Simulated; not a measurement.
# The substitutional impurity Ca_Ce in Cs2CeCl6 (P-3m1) at charge −1, part 2 of 2

Aim: the structure, spin and electronic states of Ca_Ce in Cs2CeCl6 (P-3m1) with charge −1. The model is a cell of 54 host atoms with 1 Ce taken out and 1 Ca put in.

Plane-wave PAW DFT, PBEsol+U (5 eV) and PBE0; relaxation and single points of a defect supercell at fixed charge in a uniform background.

So far: The structure; Relaxation, PBEsol+U (5 eV).

In doubt: a part-filled 4f shell, where there is one, can sit in one of many states, so energies may not be the lowest and differences between runs may mislead; derivatives with an open 4f shell can jump between states, which bears on forces and vibrations; the hybrid run may have settled on a false gap or state (step 4), so the values of those runs are not to be relied on; a hybrid run on one k-point (step 4), which bears on gaps, levels and energies; where a d or f shell is part filled, a hybrid can land on a higher state (step 4), so the values of those runs are not to be relied on.

### Step 3. Single point on the relaxed structure

Level of this step: plane-wave PAW DFT, PBEsol+U; single point of a supercell at fixed charge in a uniform background; PAW set soft_1.

The energy is taken again at one point at (¼, ¼, ¼), on the same structure. This run also reports how far each state near the gap is spread, and the spin density at the nuclei.

The sampling is now one point at (¼, ¼, ¼).

File qm1_M1.semi/input.yaml:

```yaml
crystal:
  checkpoint: "../qm1_M1.relax_smeared.run"
  host: checkpoint
total_charge: -1
basis:
  ecutwfc: 420
  xc_grid: 2
hamiltonian:
  xc: pbesol
  hubbard:
    sites: [{ species: Ce, l: f, u_eff: 5.0 }]
    projectors: ortho-atomic
  pseudopotentials: { kind: paw, paw: { folder: soft_1 }, xc_functional: pbe }
kpoints:
  mp_grid: { grid: [1, 1, 1], shift: [0.25, 0.25, 0.25] }
magnetization:
  spin_polarized: true
  initial_magnetization: 1
  spin_locking: { lock_magnetization: hard }
scf:
  occupations: { method: fermi_dirac, width: 0.01 }
  max_iter: 100
output:
  forces: true
  charged_corrections:
    epsilon: [3.27, 3.27, 3.08]
    static_epsilon: [9.02, 9.02, 7.33]
    defect_position: [0.333333, 0.666667, 0.5]
  eigenvalues: true
  eigenstates: { localisation: true }
  populations: true
  efg: {}
  write_density: true
  write_potential: true
  volumetric_format: npy
checkpoint:
  read: "../qm1_M1.relax_smeared.run"
  write: "../qm1_M1.semi.run"
  compress: false
  write_wavefunctions: false
  write_every: 100000
```

Launch:

```
$ dft run input.yaml --threads 8 --pin off --max-ram 17899MiB --backend cpu --events-out ev --progress --plain --runs-dir out
```

Numbers of over 12 decimals in the logs are rounded to 6 here.

Log:

```text
[...]
crystal.checkpoint: the structure is that of <dir>, a `relax` run, at its step 4: its result, under pbesol at a charge of -1 e; 54 atoms read, 0 with a starting moment; crystal.structure_sha256 for this input is
Cs, Ce: output.efg is read without spin–orbit coupling, which moves field gradients at and beside such atoms by some per cent and up to a factor of two; PAW files take it under magnetization.noncollinear and magnetization.spin_orbit
[...]
Crystal: 54 atoms, lattice volume = 1724.988 Å³
Basis set: ecut = 420 eV, 33845 PW (Γ), exchange–correlation on 180×180×162 points (8 copies of the dense FFT grid, shifted against one another)
Bands: 270, of which v1, the nominal top of the filled ones, is band 216 counted from 1 (215 counted from 0)
Symmetry: 1 space group operations
[...]
k-points: 1
[...]
Stability of the state it starts from, as read at its close in the collinear treatment: not read negative (Ritz values of 1 − χ₀K, real part plus size of imaginary part, from 1.0 to 1.1, by its mixing steps under no symmetry); [...]
Starting moments: Σ|m| = 1 μB on 54 of 54 sites; this step starts from the density that it was given
[...]
iter 1 solved again at ethr=1.87e-6 eV; its pass at ethr=3.10e-3 eV (dr2=8.06e-3 eV) is discarded
SCF iter   1: F=—  HF=-139531.188027 eV  |F-HF|=—  |Δ(HF+E_count)|=         —  Δρ=2.55e-4 (↑7.23e-5 ↓2.55e-4)  dr2=1.77e-3  dr2_m=2.48e-4  M=1.000 μB ∫|m|=1.054 μB  β_m=0.30  ethr=1.87e-6  ⟨swp⟩=8.5  Hψ=4280  notcnv=0  defer=7
[...]
spin=Collinear: Kerker preconditioning applied to the charge; magnetization (m = ρ↑ − ρ↓) channel mixes plain (no charge-response kernel on spin).
SCF iter   2: F=—  HF=-139531.187911 eV  |F-HF|=—  |Δ(HF+E_count)|=   1.16e-4  Δρ=1.81e-4 (↑3.42e-5 ↓1.81e-4)  dr2=8.64e-4  dr2_m=1.35e-4  M=1.000 μB ∫|m|=1.055 μB  β_m=0.47  ethr=4.10e-7  ⟨swp⟩=2.0  Hψ=840  notcnv=0  defer=5
[...]
SCF iter  16: F=-139531.186838 eV  HF=-139531.186838 eV  |F-HF|=6.09e-8  |Δ(HF+E_count)|=   1.85e-8  Δρ=1.13e-6 (↑5.04e-7 ↓1.13e-6)  dr2=9.44e-8  dr2_m=4.16e-9  M=1.000 μB ∫|m|=1.056 μB  ethr=2.32e-11  ⟨swp⟩=25.0  Hψ=4082  notcnv=0
SCF 1 converged in 16 iterations: F = -139531.186838 eV  dr2 = 9.44e-8
[...]
SCF converged after 16 iterations
[...]
Magnetization: 1.0000 μB (216.0000 up, 215.0000 down)
Absolute magnetization: 1.0568 μB (∫|ρ↑−ρ↓|, with the PAW one-centre terms)
[...]
Per-site moments (μB) at R_I (Å): [(-1.501077742734369e-5, 1.452915), (-8.758284890886044e-6, 1.454023), (3.514166990807542e-6, 1.449510), [... 51 left out ...]
Free energy (F): -139531.186838 eV
[...]
Internal energy: -139531.172957 eV  (E = F + TS)
E sigma→0 (E₀):  -139531.179897 eV
Entropy (-TS):   -0.013881 eV (-0.257 meV/atom)
Fermi energy:    2.576992 (↑ 3.312820, ↓ 2.576992) eV
[...]
--- Forces (eV/Å), atoms counted from 1 ---
  atom   1  Cs    -0.00243659    -0.00256745     0.00070866
  atom   2  Cs     0.00249624    -0.00271344     0.00089340
  [... 3 atoms left out ...]
  atom   6  Cs     0.00178741    -0.00037017    -0.00109524
  [... 4 atoms left out ...]
  atom  11  Cl    -0.00048213    -0.00467568    -0.01194804
  [... 2 atoms left out ...]
  atom  14  Cl    -0.00020040    -0.00148418    -0.01169865
  [... 1 atom left out ...]
  atom  16  Cl     0.00034430     0.00302609    -0.00897391
  [... 12 atoms left out ...]
  atom  29  Cs     0.00021305     0.00111708     0.00064343
  atom  30  Cs     0.00025067     0.00051712    -0.00200137
  [... 4 atoms left out ...]
  atom  35  Ca     0.00045687     0.00137065    -0.00107828
  [... 10 atoms left out ...]
  atom  46  Cl     0.00102516     0.00138675     0.00908552
  [... 3 atoms left out ...]
  atom  50  Cl     0.00124363    -0.00456228     0.01323320
  [... 2 atoms left out ...]
  atom  53  Cl    -0.00265521    -0.00057506     0.01510083
  [... 1 atom left out ...]
  max |Σ_I F_I| component: 1.79e-5 eV/Å
--- PAW observables at the nuclei: V_zz in 10²¹ V/m², potentials from the cell's mean, atoms counted from 1 ---
  [... 10 lines on atoms farther from the defect left out ...]
  atom   6  Cs V_zz =    -1.318324   η = 0.6033   by run symmetry: allowed
            electrostatic potential = -9373.697859 V   contact ρ = 2042331.644012 e/Å³   contact ρ_s (e/Å³): all electrons -0.043630, valence -0.043610
  [... 8 lines on atoms farther from the defect left out ...]
  atom  11  Cl V_zz =    +3.767556   η = 0.0389   by run symmetry: allowed
[...]
atom  14  Cl V_zz =    +3.750521   η = 0.0613   by run symmetry: allowed
[...]
atom  16  Cl V_zz =    +3.725456   η = 0.0673   by run symmetry: allowed
[...]
atom  29  Cs V_zz =    -1.337802   η = 0.6239   by run symmetry: allowed
[...]
atom  30  Cs V_zz =    -1.216527   η = 0.6471   by run symmetry: allowed
[...]
atom  35  Ca V_zz =    +0.407517   η = 0.0397   by run symmetry: allowed
[...]
atom  46  Cl V_zz =    +3.806225   η = 0.0191   by run symmetry: allowed
[...]
atom  50  Cl V_zz =    +3.480571   η = 0.0744   by run symmetry: allowed
[...]
atom  53  Cl V_zz =    +3.474685   η = 0.0911   by run symmetry: allowed
[...]
F Makov-Payne    = n/a  (the rows are of the electrons' constant alone; dft place-levels tells what screens the charge)
[...]
--- Band table (eV) ---
[...]
Occupation matrices written to <dir>
--- Löwdin populations: 54 sites ---
  site symbol       q [e]    m [muB]
     0     Cs      8.2238    -0.0002
     1     Cs      8.2238    -0.0002
  [... 3 atoms left out ...]
     5     Cs      8.2278    -0.0004
  [... 4 atoms left out ...]
    10     Cl      7.6003     0.1536
  [... 2 atoms left out ...]
    13     Cl      7.5991     0.1553
  [... 1 atom left out ...]
    15     Cl      7.5989     0.1556
  [... 12 atoms left out ...]
    28     Cs      8.2278    -0.0004
    29     Cs      8.2281    -0.0005
  [... 4 atoms left out ...]
    34     Ca      8.3727    -0.0021
  [... 10 atoms left out ...]
    45     Cl      7.6010     0.1524
  [... 3 atoms left out ...]
    49     Cl      7.6038     0.1490
  [... 2 atoms left out ...]
    52     Cl      7.6034     0.1495
  [... 1 atom left out ...]
  spilling = 0.003667 (of n_electrons = 431.000000)
```

Run time: 60 s. Hardware: 8 threads of Arm Neoverse V2, shared host; peak memory 4.8 GiB.

Under PBEsol+U (5 eV) at one point at (¼, ¼, ¼) the largest force component on this structure is 0.02 eV/Å.

States next to the filling edge at the first k-point, on the run's own zero (eigenstates.tsv). The participation number counts the atoms that a state is spread over, of 54; bands count from 0.

```tsv
spin	band	energy (eV)	occupation	participation	largest share on	share
down	210	2.452	1.00	6.8	Cl11	0.23
down	211	2.470	1.00	7.7	Cl50	0.18
down	212	2.482	1.00	8.2	Cl53	0.15
down	213	2.485	1.00	8.4	Cl50	0.15
down	214	2.577	0.51	6.8	Cl14	0.19
down	215	2.577	0.49	6.9	Cl11	0.22
down	216	4.218	0.00	3.4	Ce8	0.41
down	217	4.220	0.00	3.4	Ce8	0.41
down	218	4.224	0.00	3.2	Ce8	0.47
down	219	4.241	0.00	3.7	Ce7	0.38
down	220	4.247	0.00	2.6	Ce9	0.49
up	210	2.347	1.00	8.1	Cl50	0.16
up	211	2.354	1.00	8.1	Cl11	0.19
up	212	2.371	1.00	8.8	Cl16	0.15
up	213	2.397	1.00	9.0	Cl53	0.15
up	214	2.405	1.00	7.9	Cl46	0.20
up	215	2.409	1.00	8.7	Cl50	0.17
up	216	4.219	0.00	3.6	Ce7	0.34
up	217	4.220	0.00	3.4	Ce8	0.40
up	218	4.227	0.00	3.2	Ce8	0.48
up	219	4.243	0.00	3.8	Ce7	0.33
up	220	4.247	0.00	2.6	Ce9	0.50
```

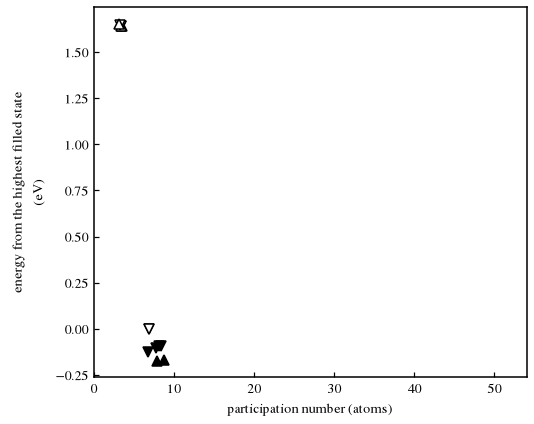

States next to the filling edge at the first k-point: energy against spread. Filled marks are occupied, open marks empty; triangles up and down are the spins.

Löwdin populations of the atoms near the centre, and their excess over far atoms of the same element, which can also hold differences between inequivalent host sites (the log counts sites from 0):

```tsv
atom	distance from the centre (Å)	electrons	excess
Ca35	0.01	8.373	-
Cl53	2.67	7.603	0.278
Cl46	2.68	7.601	0.275
Cl14	2.68	7.599	0.274
Cl50	2.69	7.604	0.278
Cl11	2.69	7.600	0.275
Cl16	2.70	7.599	0.273
Cs29	4.38	8.228	0.004
```

The largest moments in the atoms' spheres: Cl16 0.13, Cl14 0.13, Cl11 0.12, Cl46 0.12, Cl53 0.12, Cl50 0.12 μB.

Isotropic hyperfine couplings from the contact spin densities (Fermi contact term with core polarisation, no dipolar part), the largest:

```tsv
atom	isotope	distance from the centre (Å)	contact spin density (e/Å³)	A (MHz)
Cs4	133Cs	4.40	-0.0461	-4.0
Cs30	133Cs	4.39	-0.0455	-4.0
Cs6	133Cs	4.39	-0.0436	-3.8
Cs28	133Cs	4.39	-0.0434	-3.8
Cs29	133Cs	4.38	-0.0433	-3.8
Cs5	133Cs	4.40	-0.0432	-3.8
Cl16	35Cl	2.70	0.0344	2.2
Cl14	35Cl	2.68	0.0343	2.2
Cl11	35Cl	2.69	0.0340	2.2
Cl46	35Cl	2.68	0.0337	2.2
```

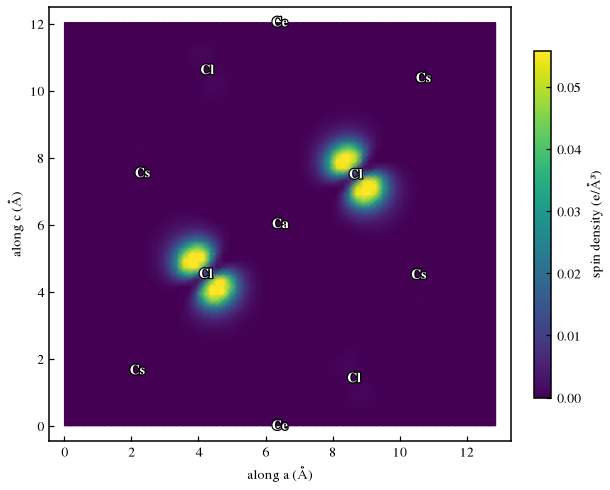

Spin density in the ac plane at fractional y = 0.667, through the centre, with atoms of Cs and Ce and Cl and Ca within 0.45 Å of it.

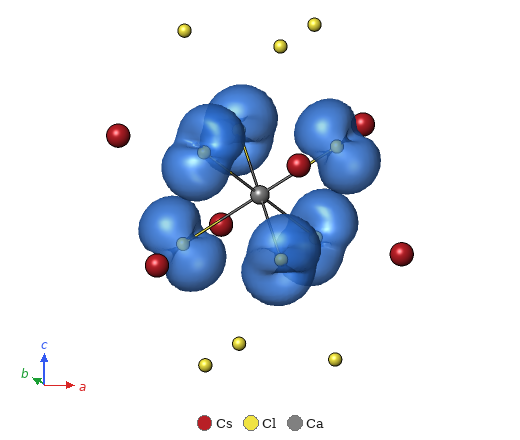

Surface of spin density = 0.0062 e/Å³, which holds about 70 % of the integral of its size. Atoms within 5.5 Å of the centre are drawn.

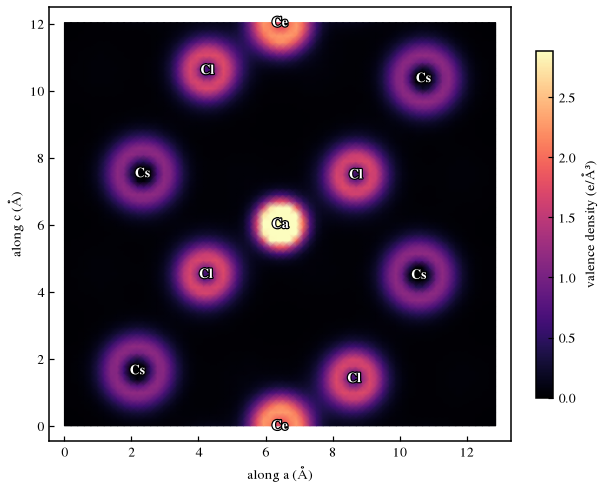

Valence density in the ac plane at fractional y = 0.667, through the centre, with atoms of Cs and Ce and Cl and Ca within 0.45 Å of it. It is the smooth field of the valence electrons, not physical close to the nuclei.

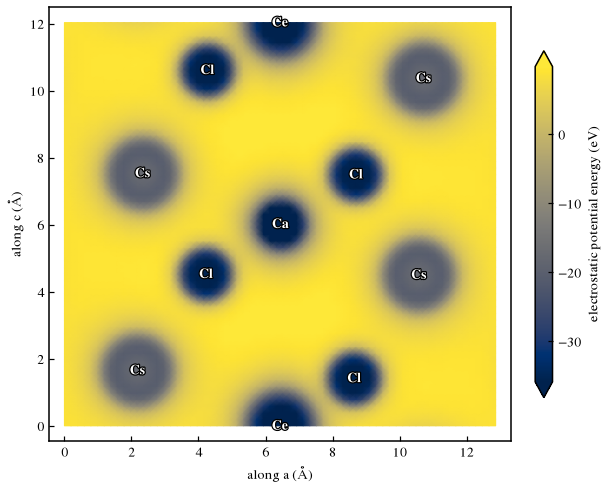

Electrostatic potential energy in the ac plane at fractional y = 0.667, through the centre, with atoms of Cs and Ce and Cl and Ca within 0.45 Å of it. With pseudopotentials it is smooth inside the atoms' cores, unlike the true potential.

### Step 4. Single point, PBE0

Exact exchange opens the gap and lessens the self-interaction that spreads bound carriers; this run is a single point, since a relaxation would cost many times more. This run also reports how far each state near the gap is spread, and the spin density at the nuclei.

The sampling is now the zone centre alone.

File qm1_M1.hyb/input.yaml:

```yaml
crystal:
  checkpoint: "../qm1_M1.relax_smeared.run"
  host: checkpoint
total_charge: -1
basis:
  ecutwfc: 420
  xc_grid: 2
hamiltonian:
  xc: pbe0
  pseudopotentials: { kind: paw, paw: { folder: soft_1 } }
kpoints:
  mp_grid: { grid: [1, 1, 1] }
magnetization:
  spin_polarized: true
  initial_magnetization: 1
  spin_locking: { lock_magnetization: hard }
scf:
  occupations: { method: fermi_dirac, width: 0.01 }
  max_iter: 100
output:
  forces: true
  charged_corrections:
    epsilon: [3.27, 3.27, 3.08]
    static_epsilon: [9.02, 9.02, 7.33]
    defect_position: [0.333333, 0.666667, 0.5]
  eigenvalues: true
  eigenstates: { localisation: true }
  populations: true
  efg: {}
  write_density: true
  write_potential: true
  volumetric_format: npy
checkpoint:
  write: "../qm1_M1.hyb.run"
  compress: false
  write_wavefunctions: false
  write_every: 100000
```

Log:

```text
[...]
Ce: projections on atomic orbitals take those of the free atom [Kr 4d10] 4f1 5s2 5p6 5d1 6s2, of charge +0.00 (hamiltonian.pseudopotentials.projection_atoms); the dataset's partial waves leave at most 1.3e-5 of an orbital's norm unspanned inside its sphere
[...]
Crystal: 54 atoms, lattice volume = 1724.988 Å³
Basis set: ecut = 420 eV, 33845 PW (Γ), exchange–correlation on 180×180×162 points (8 copies of the dense FFT grid, shifted against one another)
Bands: 270, of which v1, the nominal top of the filled ones, is band 216 counted from 1 (215 counted from 0)
Symmetry: 1 space group operations
[...]
k-points: 1
[...]
Starting moments: Σ|m| = 1 μB on 54 of 54 sites
[...]
atom  53  Cl V_zz =    +7.525984   η = 0.5770   by run symmetry: allowed
[...]
--- Band table (eV) ---
[...]
--- Löwdin populations: 54 sites ---
  site symbol       q [e]    m [muB]
     0     Cs      8.2097    -0.0002
     1     Cs      8.2096    -0.0001
[...]
5     Cs      8.2125    -0.0006
[...]
10     Cl      7.6100     0.1784
[...]
13     Cl      7.6042     0.1858
  [... 1 atom left out ...]
    15     Cl      7.6358     0.1461
[...]
28     Cs      8.2127    -0.0012
    29     Cs      8.2127    -0.0012
  [... 4 atoms left out ...]
    34     Ca      8.3561    -0.0028
  [... 10 atoms left out ...]
    45     Cl      7.6110     0.1770
  [... 3 atoms left out ...]
    49     Cl      7.6169     0.1695
  [... 2 atoms left out ...]
    52     Cl      7.6441     0.1353
  [... 1 atom left out ...]
  spilling = 0.003175 (of n_electrons = 431.000000)
[key lines of the parts left out:]
Magnetization: 1.0000 μB (216.0000 up, 215.0000 down)
Free energy (F): -141804.428377 eV
Fermi energy:    1.940466 (↑ 3.067943, ↓ 1.940466) eV
```

Run time: 16 min. Hardware: 8 threads; peak memory 5.5 GiB.

Under PBE0 at the zone centre alone the largest force component on this structure is 0.15 eV/Å, so it isn't at rest in these settings.

Under PBE0 at the zone centre alone, the highest filled state is spin down, spread over 7 of 54 atoms, and the lowest empty one, 0.97 eV above it, is spin down, spread over 7 of 54 atoms.

The largest moments in the atoms' spheres: Cl14 0.16, Cl11 0.15, Cl46 0.15, Cl50 0.14, Cl16 0.12, Cl53 0.11 μB.

Contact couplings A = (2/3) μ0 ge μB gN μN ρs / (2S h), for each element's most abundant magnetic isotope:

```tsv
atom	isotope	distance from the centre (Å)	contact spin density (e/Å³)	A (MHz)
Cs4	133Cs	4.40	-0.107	-9.4
Cs5	133Cs	4.40	-0.105	-9.2
Cs29	133Cs	4.38	-0.104	-9.1
Cs30	133Cs	4.39	-0.102	-8.9
Cl14	35Cl	2.68	0.0770	5.0
```

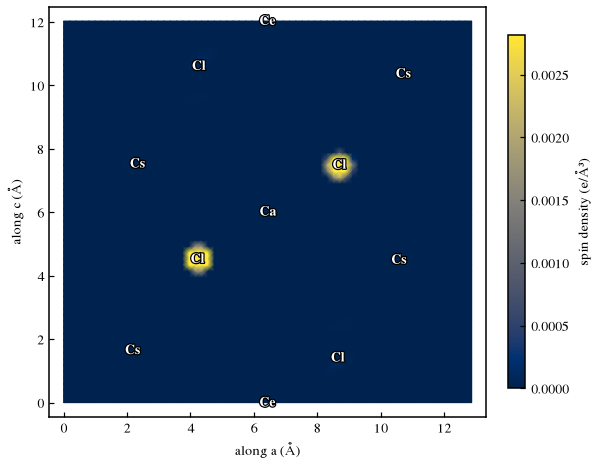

Spin density in the ac plane at fractional y = 0.667, through the centre, with atoms of Cs and Ce and Cl and Ca within 0.45 Å of it.

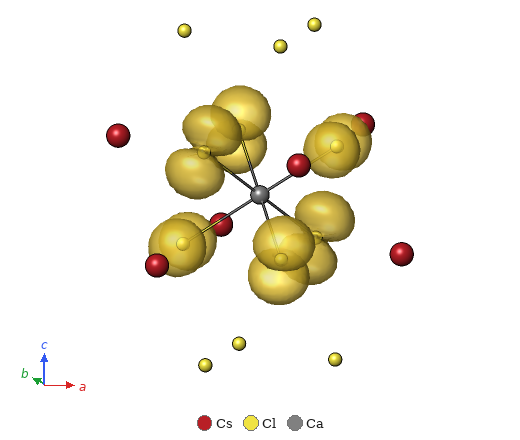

Surface of spin density = 0.011 e/Å³, which holds about 70 % of the integral of its size. Atoms within 5.5 Å of the centre are drawn.

### Step 5. Outcome

```
charge                                                                       : −1
total moment                                                                 : 1.00 μB, locked in the input
energy gained in the first finished relaxation of this state as set up       : 0.61 eV, from the randomly displaced start
largest displacement from the ideal sites (PBEsol+U (5 eV))                  : 0.18 Å
neighbours of Ca35 (PBEsol+U (5 eV))                                         : Cl 2.68, Cl 2.68, Cl 2.68, Cl 2.68, Cl 2.69, Cl 2.69 Å
move of Ca35 off its site                                                    : 0.00 Å
states at the filling edge (PBEsol+U (5 eV), one point at (¼, ¼, ¼))         : filled in part
largest moment in an atom's sphere (PBEsol+U (5 eV), one point at (¼, ¼, ¼)) : 0.13 μB on Cl16, 2.7 Å from the centre; 5 others come within a tenth of that
highest filled state at the first k-point (PBE0, zone centre alone)          : spin down, spread over 7 of 54 atoms
lowest empty state at the first k-point (PBE0, zone centre alone)            : 0.97 eV above it, spin down, spread over 7 of 54 atoms
largest moment in an atom's sphere (PBE0, zone centre alone)                 : 0.16 μB on Cl14, 2.7 Å from the centre; 3 others come within a tenth of that
```

What this shows: At charge −1 the cell relaxes by 0.61 eV from its start (a figure that depends in part on that start) in its first finished relaxation; after the last one (PBEsol+U (5 eV)) atoms stand up to 0.18 Å from the ideal sites; at the first k-point (PBE0, zone centre alone) the highest filled state is spread over 7 of 54 atoms and the lowest empty one lies 0.97 eV above it. The energy fell by 0.611 eV from the randomly displaced start; against the sites as typed, Cs29 ends farthest off, by 0.18 Å, once the mean shift is taken out. Under PBEsol+U (5 eV) at one point at (¼, ¼, ¼), some levels at the filling edge are filled in part, under a smearing of 0.01 eV. Fixed occupations did not converge here, and a width of 0.01 eV did. Keep in mind (PBEsol+U (5 eV) results): one k-point off the zone centre stands for the whole zone; gap and trapping depend on the U chosen (Ce f 5.0 eV); spin–orbit coupling, which can matter with heavy atoms, is left out.

[Logs are printed without paths, hosts, clocks, repeated set-up lines and the standing remarks that a program may print on its own settings, such as how far it seeks lower states.]

[Hosts, paths, dates, database ids (printed as entryN), source tags and the programs' standing remarks are cut or masked in the printed files.]

[A defect's name tells the site on which it was built; relaxed atoms can leave that site.]

[For some hosts the program warned that the k-mesh of the response run may be too coarse for force constants and the static dielectric constant; such warnings are not shown here.]
